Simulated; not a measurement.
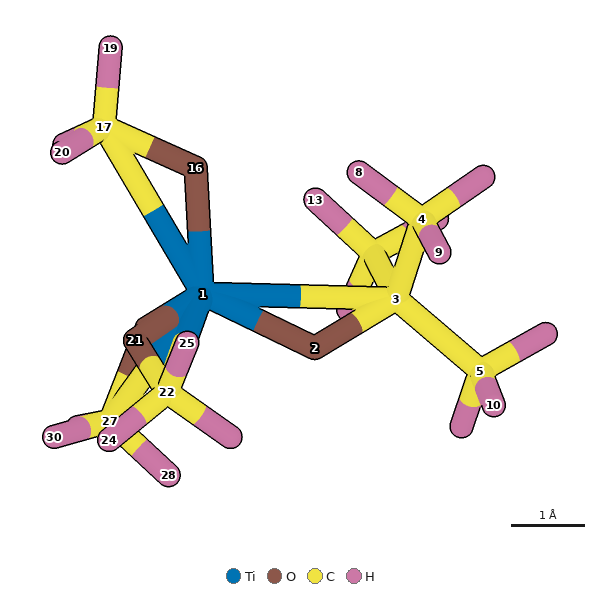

Figure 1. The structure as given in the input (stick view, seen at a tilt; atoms are numbered from 1 in the order of the input). Sticks mark near contacts. Bond lengths as drawn: C–C 1.54 Å, C–H 1.09 to 1.11 Å, C–O 1.39 to 1.40 Å, C–Ti 2.69 to 2.82 Å and O–Ti 1.73 to 1.75 Å.

**C₇H₁₈O₄Ti: geometry relaxation (part 1 of 4)**

The run: geometry relaxation of C₇H₁₈O₄Ti (Ti(OtBu)(OMe)3). Method and program: RKS PBE-D4/def2-SVP.

The geometry: GFN2-xTB start. Figures and captions count atoms from 1; the log counts them from 0 in places.

### Log
```
Functional definition: PBE
  name "PBE"
  cite "Perdew, Burke & Ernzerhof, Phys. Rev. Lett. 77, 3865 (1996) doi:10.1103/PhysRevLett.77.3865"
  parent pbe
  parameter kappa = 0.804
  parameter beta = 0.06672455060314922
  exchange = pbe_x(kappa = kappa, mu = beta*pi^2/3)
  correlation = pbe_c(beta = beta)
these checks for a lower state are left out or cut short: stability, starts, cluster_reference, orbital_swaps, neighbouring_geometries, increment
3102 factors; their error is unknown
mean field evaluation 1: about -38789.4465 eV, gradient 1.2e2 eV
mean field evaluation 2: about -38469.5692 eV, gradient 4.3e2 eV
mean field evaluation 4: about -38813.5984 eV, gradient 6.6e1 eV
mean field evaluation 8: about -38821.4885 eV, gradient 6.4e-1 eV
mean field evaluation 16: about -38821.3684 eV, gradient 1.4e-2 eV
mean field -38821.36840587 eV, -1426.6589748471 hartree, gradient 7.9e-6 eV, S^2 0.000000; 0 other end points of the search recorded, 0 dependent functions left out
the calculation of the forces begins
reference -38821.36849516 eV, -1426.6589781285 hartree; 57, 57 occupied and 218, 218 virtual orbitals, 3102 factors
relax step   1: F+E_penalty+E_count = -38822.18171618 eV  Δ(F+E_penalty+E_count) = +0.000e0 eV  max|allowed force component| = 2.172e0 eV/Å  Δτ_max = 0.0000 Å  (24 SCF iters, accepted)
these checks for a lower state are left out or cut short: stability, starts, cluster_reference, orbital_swaps, neighbouring_geometries, increment
3102 factors; their error is unknown
mean field evaluation 32: about -38822.0757 eV, gradient 4.0e-3 eV
mean field -38822.07571981 eV, -1426.6849681548 hartree, gradient 2.4e-6 eV, S^2 0.000000; 0 other end points of the search recorded, 0 dependent functions left out
[... from here on the field's lines of each further geometry are left out, up to the last ...]
relax step   2: F+E_penalty+E_count = -38822.89868320 eV  Δ(F+E_penalty+E_count) = -7.170e-1 eV  max|allowed force component| = 6.873e-1 eV/Å  Δτ_max = 0.1947 Å  (30 SCF iters, accepted)
relax step   3: F+E_penalty+E_count = -38823.02907727 eV  Δ(F+E_penalty+E_count) = -1.304e-1 eV  max|allowed force component| = 4.076e-1 eV/Å  Δτ_max = 0.1703 Å  (30 SCF iters, accepted)
relax step   4: F+E_penalty+E_count = -38823.08755902 eV  Δ(F+E_penalty+E_count) = -5.848e-2 eV  max|allowed force component| = 5.805e-1 eV/Å  Δτ_max = 0.2000 Å  (27 SCF iters, accepted)
relax step   5: F+E_penalty+E_count = -38823.15033096 eV  Δ(F+E_penalty+E_count) = -6.277e-2 eV  max|allowed force component| = 8.438e-2 eV/Å  Δτ_max = 0.2000 Å  (29 SCF iters, accepted)
relax step   6: F+E_penalty+E_count = -38823.15774239 eV  Δ(F+E_penalty+E_count) = -7.411e-3 eV  max|allowed force component| = 3.605e-2 eV/Å  Δτ_max = 0.0911 Å  (22 SCF iters, accepted)
relax step   7: F+E_penalty+E_count = -38823.15442405 eV  Δ(F+E_penalty+E_count) = +3.318e-3 eV  max|allowed force component| = 3.524e-1 eV/Å  Δτ_max = 0.1959 Å  (21 SCF iters, rejected (line search))
relax step   8: F+E_penalty+E_count = -38823.15992831 eV  Δ(F+E_penalty+E_count) = -2.186e-3 eV  max|allowed force component| = 1.593e-1 eV/Å  Δτ_max = 0.0670 Å  (21 SCF iters, accepted)
relax step   9: F+E_penalty+E_count = -38823.16436158 eV  Δ(F+E_penalty+E_count) = -4.433e-3 eV  max|allowed force component| = 8.702e-2 eV/Å  Δτ_max = 0.0951 Å  (22 SCF iters, accepted)
relax step  10: F+E_penalty+E_count = -38823.16609429 eV  Δ(F+E_penalty+E_count) = -1.733e-3 eV  max|allowed force component| = 1.075e-1 eV/Å  Δτ_max = 0.0534 Å  (23 SCF iters, accepted)
relax step  11: F+E_penalty+E_count = -38823.16778319 eV  Δ(F+E_penalty+E_count) = -1.689e-3 eV  max|allowed force component| = 9.844e-2 eV/Å  Δτ_max = 0.0360 Å  (23 SCF iters, accepted)
relax step  12: F+E_penalty+E_count = -38823.17012018 eV  Δ(F+E_penalty+E_count) = -2.337e-3 eV  max|allowed force component| = 7.740e-2 eV/Å  Δτ_max = 0.0784 Å  (22 SCF iters, accepted)
relax step  13: F+E_penalty+E_count = -38823.17128242 eV  Δ(F+E_penalty+E_count) = -1.162e-3 eV  max|allowed force component| = 8.055e-2 eV/Å  Δτ_max = 0.0719 Å  (23 SCF iters, accepted)
relax step  14: F+E_penalty+E_count = -38823.17213751 eV  Δ(F+E_penalty+E_count) = -8.551e-4 eV  max|allowed force component| = 7.439e-2 eV/Å  Δτ_max = 0.0335 Å  (23 SCF iters, accepted)
relax step  15: F+E_penalty+E_count = -38823.17307184 eV  Δ(F+E_penalty+E_count) = -9.343e-4 eV  max|allowed force component| = 4.603e-2 eV/Å  Δτ_max = 0.0417 Å  (23 SCF iters, accepted)
relax step  16: F+E_penalty+E_count = -38823.17403462 eV  Δ(F+E_penalty+E_count) = -9.628e-4 eV  max|allowed force component| = 3.310e-2 eV/Å  Δτ_max = 0.0685 Å  (22 SCF iters, accepted)
relax step  17: F+E_penalty+E_count = -38823.17480007 eV  Δ(F+E_penalty+E_count) = -7.654e-4 eV  max|allowed force component| = 3.399e-2 eV/Å  Δτ_max = 0.0641 Å  (22 SCF iters, accepted)
relax step  18: F+E_penalty+E_count = -38823.17530344 eV  Δ(F+E_penalty+E_count) = -5.034e-4 eV  max|allowed force component| = 3.664e-2 eV/Å  Δτ_max = 0.0626 Å  (22 SCF iters, accepted)
relax step  19: F+E_penalty+E_count = -38823.17570743 eV  Δ(F+E_penalty+E_count) = -4.040e-4 eV  max|allowed force component| = 5.005e-2 eV/Å  Δτ_max = 0.0404 Å  (23 SCF iters, accepted)
relax step  20: F+E_penalty+E_count = -38823.17644664 eV  Δ(F+E_penalty+E_count) = -7.392e-4 eV  max|allowed force component| = 6.610e-2 eV/Å  Δτ_max = 0.0856 Å  (22 SCF iters, accepted)
relax step  21: F+E_penalty+E_count = -38823.17706260 eV  Δ(F+E_penalty+E_count) = -6.160e-4 eV  max|allowed force component| = 1.027e-1 eV/Å  Δτ_max = 0.0558 Å  (23 SCF iters, accepted)
relax step  22: F+E_penalty+E_count = -38823.17792021 eV  Δ(F+E_penalty+E_count) = -8.576e-4 eV  max|allowed force component| = 1.980e-1 eV/Å  Δτ_max = 0.0912 Å  (22 SCF iters, accepted)
relax step  23: F+E_penalty+E_count = -38823.17882066 eV  Δ(F+E_penalty+E_count) = -9.004e-4 eV  max|allowed force component| = 1.737e-1 eV/Å  Δτ_max = 0.0310 Å  (22 SCF iters, accepted)
relax step  24: F+E_penalty+E_count = -38823.18140832 eV  Δ(F+E_penalty+E_count) = -2.588e-3 eV  max|allowed force component| = 2.092e-1 eV/Å  Δτ_max = 0.1381 Å  (23 SCF iters, accepted)
relax step  25: F+E_penalty+E_count = -38823.18257405 eV  Δ(F+E_penalty+E_count) = -1.166e-3 eV  max|allowed force component| = 2.129e-1 eV/Å  Δτ_max = 0.0593 Å  (22 SCF iters, accepted)
relax step  26: F+E_penalty+E_count = -38823.18415019 eV  Δ(F+E_penalty+E_count) = -1.576e-3 eV  max|allowed force component| = 2.031e-1 eV/Å  Δτ_max = 0.0665 Å  (22 SCF iters, accepted)
relax step  27: F+E_penalty+E_count = -38823.18618091 eV  Δ(F+E_penalty+E_count) = -2.031e-3 eV  max|allowed force component| = 2.050e-1 eV/Å  Δτ_max = 0.0991 Å  (22 SCF iters, accepted)
relax step  28: F+E_penalty+E_count = -38823.18798510 eV  Δ(F+E_penalty+E_count) = -1.804e-3 eV  max|allowed force component| = 1.850e-1 eV/Å  Δτ_max = 0.0759 Å  (23 SCF iters, accepted)
relax step  29: F+E_penalty+E_count = -38823.18953233 eV  Δ(F+E_penalty+E_count) = -1.547e-3 eV  max|allowed force component| = 1.735e-1 eV/Å  Δτ_max = 0.0944 Å  (22 SCF iters, accepted)
relax step  30: F+E_penalty+E_count = -38823.19081988 eV  Δ(F+E_penalty+E_count) = -1.288e-3 eV  max|allowed force component| = 1.458e-1 eV/Å  Δτ_max = 0.0528 Å  (23 SCF iters, accepted)
relax step  31: F+E_penalty+E_count = -38823.19268006 eV  Δ(F+E_penalty+E_count) = -1.860e-3 eV  max|allowed force component| = 1.519e-1 eV/Å  Δτ_max = 0.0761 Å  (21 SCF iters, accepted)
relax step  32: F+E_penalty+E_count = -38823.19408349 eV  Δ(F+E_penalty+E_count) = -1.403e-3 eV  max|allowed force component| = 1.921e-1 eV/Å  Δτ_max = 0.0954 Å  (22 SCF iters, accepted)
relax step  33: F+E_penalty+E_count = -38823.19510214 eV  Δ(F+E_penalty+E_count) = -1.019e-3 eV  max|allowed force component| = 1.712e-1 eV/Å  Δτ_max = 0.0414 Å  (23 SCF iters, accepted)
relax step  34: F+E_penalty+E_count = -38823.19658241 eV  Δ(F+E_penalty+E_count) = -1.480e-3 eV  max|allowed force component| = 1.230e-1 eV/Å  Δτ_max = 0.0524 Å  (22 SCF iters, accepted)
relax step  35: F+E_penalty+E_count = -38823.19783177 eV  Δ(F+E_penalty+E_count) = -1.249e-3 eV  max|allowed force component| = 9.346e-2 eV/Å  Δτ_max = 0.0946 Å  (22 SCF iters, accepted)
relax step  36: F+E_penalty+E_count = -38823.19816013 eV  Δ(F+E_penalty+E_count) = -3.284e-4 eV  max|allowed force component| = 7.421e-2 eV/Å  Δτ_max = 0.0463 Å  (22 SCF iters, accepted)
the calculation of the forces begins
reference -38822.41921261 eV, -1426.6975912825 hartree; 57, 57 occupied and 218, 218 virtual orbitals, 3102 factors
relax step  37: F+E_penalty+E_count = -38823.19848409 eV  Δ(F+E_penalty+E_count) = -3.240e-4 eV  max|allowed force component| = 5.149e-2 eV/Å  Δτ_max = 0.0088 Å  (16 SCF iters, accepted)
these checks for a lower state are left out or cut short: stability, starts, cluster_reference, orbital_swaps, neighbouring_geometries, increment
3102 factors; their error is unknown
mean field evaluation 288: about -38822.4192 eV, gradient 1.8e-3 eV
mean field -38822.41922331 eV, -1426.6975916757 hartree, gradient 2.1e-6 eV, S^2 0.000000; 0 other end points of the search recorded, 0 dependent functions left out
the calculation of the forces begins
reference -38822.41930724 eV, -1426.6975947603 hartree; 57, 57 occupied and 218, 218 virtual orbitals, 3102 factors
relax step  38: F+E_penalty+E_count = -38823.19870130 eV  Δ(F+E_penalty+E_count) = -2.172e-4 eV  max|allowed force component| = 1.661e-2 eV/Å  Δτ_max = 0.0160 Å  (25 SCF iters, accepted)
```

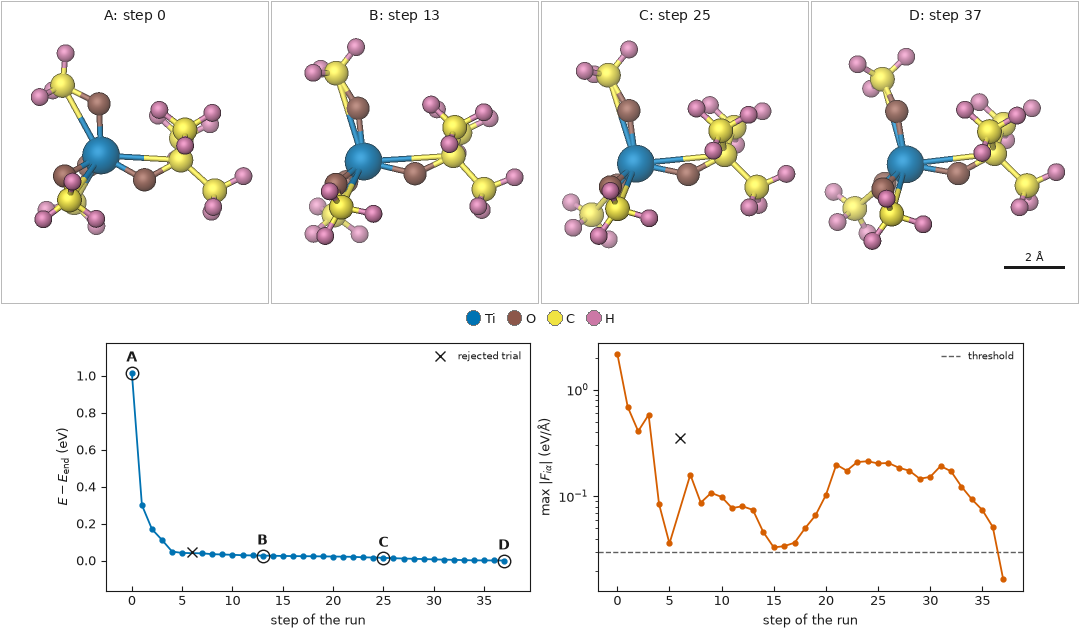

Figure 2. Frames of the relaxation (ball-and-stick view, seen at a tilt) above the curves, on which the letters mark them (the first geometry is step 0 here and step 1 in the log).

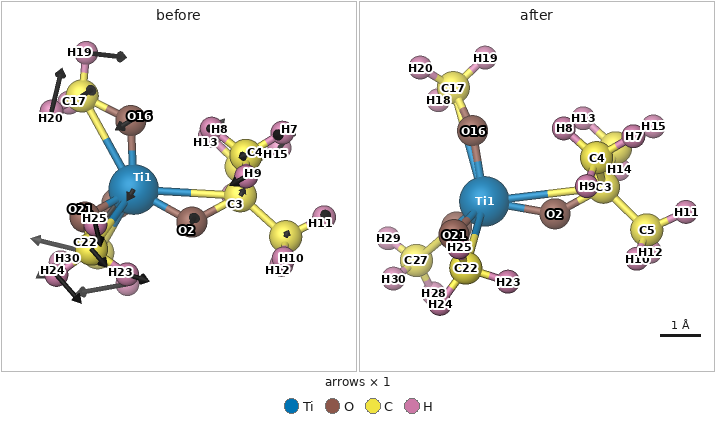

Figure 3. Before (left) and after (right) the relaxation, at one scale (ball-and-stick view, seen at a tilt). The black arrows give the displacements, at true length. The atom that moves furthest after the best rigid fit is H29 (1.59 Å). Largest moves by element: H 1.59 Å, C 1.01 Å, O 0.76 Å, Ti 0.36 Å. Among the contacts that change: Ti1–C17 2.690 → 3.038 Å, Ti1–C3 2.706 → 3.040 Å, Ti1–C27 2.741 → 3.023 Å, Ti1–C22 2.817 → 3.027 Å. Among the angles that change: Ti1–C17–H20 91.1° → 121.3°, Ti1–C27–H28 92.8° → 120.8°, Ti1–C17–H19 144.7° → 119.1°. The energy falls by 1.017 eV in 37 geometry steps. The largest force component goes from 2.2 to 0.017 eV/Å. The line search rejected the trial step at point 6 (counted from 0) and went back. (Atoms are counted from 1 in the order of the input.)

```
Total energy: -38823.19878523 eV, -1426.7262400481 hartree
Atom 0 at    -0.443127     0.382737    -0.926927 Å, force    -0.002200    -0.004848     0.002913 eV/Å
Atom 1 at    -0.384105    -0.238905     0.765330 Å, force    -0.001539    -0.000230    -0.004974 eV/Å
Atom 2 at     0.555495    -0.744084     1.714346 Å, force     0.000652     0.007375    -0.005506 eV/Å
Atom 3 at     1.784438     0.180063     1.733925 Å, force    -0.000927    -0.001065     0.006958 eV/Å
Atom 4 at    -0.146008    -0.759419     3.079964 Å, force     0.004831    -0.003545     0.000535 eV/Å
Atom 5 at     0.953158    -2.164335     1.282087 Å, force    -0.002936    -0.000515     0.002499 eV/Å
Atom 6 at     2.545057    -0.176830     2.457622 Å, force     0.001691     0.001228    -0.000040 eV/Å
Atom 7 at     2.246953     0.217887     0.726668 Å, force    -0.001477    -0.001476    -0.000213 eV/Å
Atom 8 at     1.487945     1.209264     2.021843 Å, force     0.000079    -0.000084     0.000195 eV/Å
Atom 9 at    -0.458816     0.265904     3.361505 Å, force     0.001021    -0.000254    -0.001545 eV/Å
Atom 10 at     0.526640    -1.151059     3.869676 Å, force    -0.000857    -0.000272     0.001593 eV/Å
Atom 11 at    -1.051278    -1.396959     3.038544 Å, force     0.000548    -0.000307    -0.001086 eV/Å
Atom 12 at     1.424444    -2.135246     0.278928 Å, force    -0.000134     0.001806     0.000427 eV/Å
Atom 13 at     0.057066    -2.814165     1.227928 Å, force     0.000321    -0.001016    -0.000357 eV/Å
Atom 14 at     1.672418    -2.615707     1.995126 Å, force    -0.000133     0.000198    -0.000000 eV/Å
Atom 15 at     1.103246    -0.027408    -1.770629 Å, force     0.005151    -0.009061    -0.016610 eV/Å
Atom 16 at     1.626679    -0.807034    -2.805049 Å, force    -0.005607     0.011888     0.014283 eV/Å
Atom 17 at     0.828364    -1.362095    -3.351557 Å, force     0.002975     0.001509    -0.000175 eV/Å
Atom 18 at     2.351305    -1.555501    -2.408360 Å, force    -0.001159    -0.000607    -0.001807 eV/Å
Atom 19 at     2.170601    -0.172767    -3.542640 Å, force    -0.002318    -0.004112     0.003163 eV/Å
Atom 20 at    -0.662123     2.171139    -0.869013 Å, force     0.001868     0.003210     0.001106 eV/Å
Atom 21 at    -0.853227     3.226296     0.025134 Å, force    -0.000251    -0.002844    -0.001098 eV/Å
Atom 22 at    -0.980253     2.863810     1.072573 Å, force     0.000346     0.000362     0.000276 eV/Å
Atom 23 at    -1.760710     3.813483    -0.245352 Å, force    -0.000471     0.000744    -0.000012 eV/Å
Atom 24 at     0.014561     3.925647     0.006717 Å, force     0.000025    -0.000038    -0.000023 eV/Å
Atom 25 at    -1.826946    -0.359005    -1.814165 Å, force    -0.002174     0.006136    -0.003250 eV/Å
Atom 26 at    -2.951572    -0.013849    -2.567589 Å, force     0.002883    -0.005325     0.003095 eV/Å
Atom 27 at    -3.879736    -0.418632    -2.101985 Å, force     0.000618     0.000522    -0.000572 eV/Å
Atom 28 at    -2.883408    -0.435210    -3.596948 Å, force    -0.000578     0.000286     0.000844 eV/Å
Atom 29 at    -3.067080     1.091959    -2.657731 Å, force    -0.000248     0.000335    -0.000616 eV/Å
Dipole moment:     0.018086     0.013090     0.005867 e Å
Checks for a lower state left out: stability, starts, cluster_reference, orbital_swaps, neighbouring_geometries, increment
```

### Trajectory as extended XYZ (Å, eV, eV/Å), 27 of the 38 frames kept, from step=1 to step=38
```
30
Properties=species:S:1:pos:R:3:forces:R:3 step=1 energy=-38822.18172
Ti   -0.1103    0.2559   -0.8479    0.1157  -0.0101  -0.6506
O    -0.3958    0.2438    0.8576   -0.8393   0.5176   2.1717
C     0.3106   -0.6461    1.6682    0.7300  -0.9414   1.3860
C     1.7556   -0.1357    1.8201   -0.6398  -0.1047  -0.1845
C    -0.3751   -0.7265    3.0429    0.2140   0.1509  -0.7887
C     0.3121   -2.0343    0.9953   -0.1423   0.5776   0.1816
H     2.3546   -0.8276    2.4082    0.4285  -0.3952   0.3311
H     2.1908   -0.0233    0.8213    0.3641   0.0117  -0.2986
H     1.7469    0.8363    2.3137    0.0560   0.5604   0.2850
H    -0.4160    0.2655    3.4874   -0.0337   0.6153   0.3287
H     0.1687   -1.3933    3.7067    0.3338  -0.4368   0.4517
H    -1.3930   -1.0910    2.9215   -0.6541  -0.2429  -0.0180
H     0.8456   -1.9673    0.0383    0.2657  -0.2410  -0.2966
H    -0.7206   -2.3354    0.8011   -0.4359  -0.2357  -0.1031
H     0.7891   -2.7769    1.6332    0.3335  -0.4516   0.2730
O     1.4790   -0.1824   -1.4334    1.8629  -0.6486  -0.1570
C     1.7138   -0.0560   -2.7999    0.4466  -0.0829  -0.3291
H     1.0253   -0.7030   -3.3711   -0.1604  -0.1615  -0.3035
H     2.7485   -0.3603   -3.0235    0.3347  -0.0820  -0.1992
H     1.5759    0.9899   -3.1247   -0.0172   0.2968  -0.2321
O    -0.4280    1.8822   -1.3663   -0.3339   1.5735  -0.9380
C    -0.5746    3.0215   -0.5854   -0.1523   0.4313  -0.0337
H    -1.0302    2.7753    0.3896   -0.0954   0.0449   0.3369
H    -1.2201    3.7471   -1.1051   -0.2134   0.3374  -0.0966
H     0.4059    3.4967   -0.4109    0.2520   0.2338   0.1123
O    -1.2604   -0.7941   -1.6458   -0.8760  -1.2423  -0.9881
C    -2.5969   -0.4354   -1.7700   -0.3697  -0.2122  -0.1619
H    -3.0617   -0.3029   -0.7756   -0.2805   0.0609   0.2335
H    -3.1421   -1.2285   -2.3062   -0.3172  -0.2181  -0.1620
H    -2.6976    0.5056   -2.3393   -0.1766   0.2950  -0.1502
30
Properties=species:S:1:pos:R:3:forces:R:3 step=2 energy=-38822.89868
Ti   -0.1259    0.2864   -0.9061   -0.0236   0.0565  -0.1744
O    -0.3502    0.1965    0.8696    0.0148  -0.0479   0.3262
C     0.3545   -0.6973    1.7211    0.2430  -0.4004   0.6873
C     1.7953   -0.1763    1.9080   -0.2748  -0.0642  -0.1795
C    -0.3806   -0.7323    3.0736    0.0996   0.0634  -0.2998
C     0.3580   -2.1112    1.0918    0.0167   0.3633  -0.0498
H     2.3835   -0.8520    2.5515    0.0988  -0.0911   0.1049
H     2.2966   -0.1009    0.9233    0.0695  -0.0060  -0.0309
H     1.7738    0.8257    2.3716    0.0246   0.1253   0.0555
H    -0.4259    0.2820    3.5037   -0.0107   0.1568   0.0910
H     0.1420   -1.3975    3.7807    0.0571  -0.1037   0.1459
H    -1.4124   -1.0960    2.9350   -0.1682  -0.0641  -0.0039
H     0.9256   -2.1133    0.1392    0.0430  -0.0184  -0.0355
H    -0.6780   -2.4284    0.8795   -0.1177  -0.0729  -0.0107
H     0.8252   -2.8443    1.7692    0.0855  -0.1343   0.1094
O     1.4897   -0.1777   -1.5509    0.3571  -0.1663  -0.1656
C     1.7808   -0.0518   -2.9226    0.1436  -0.0717  -0.0028
H     1.1036   -0.6892   -3.5325   -0.0211  -0.0430  -0.0786
H     2.8249   -0.3697   -3.1216    0.0982  -0.0236  -0.0209
H     1.6672    1.0001   -3.2641    0.0152   0.0862  -0.0561
O    -0.4558    1.9765   -1.3738   -0.0913   0.5113  -0.1096
C    -0.6034    3.1334   -0.5935   -0.0434   0.0677  -0.0538
H    -1.0346    2.8982    0.4038   -0.0234   0.0112   0.0876
H    -1.2701    3.8596   -1.1025   -0.0748   0.0702  -0.0422
H     0.3777    3.6298   -0.4348    0.0732   0.0665   0.0104
O    -1.3437   -0.7437   -1.7376   -0.4386  -0.1455  -0.2227
C    -2.7127   -0.4384   -1.8251   -0.0066  -0.0641  -0.0595
H    -3.1779   -0.3510   -0.8168   -0.0502  -0.0049   0.0472
H    -3.2492   -1.2394   -2.3747   -0.0568  -0.0785  -0.0578
H    -2.8780    0.5221   -2.3651   -0.0388   0.0221  -0.0112
```

Cost: the PBE-D4/def2-SVP relaxation behind this (30 atoms in its input) needed 2.9 min (wall time) on 4 threads of Arm Neoverse V2. Launch command: `dft run in.yaml --threads 4 --pin off --events-out ev --progress --plain --max-ram 6963MiB`. The host was shared, and the program was a development build.
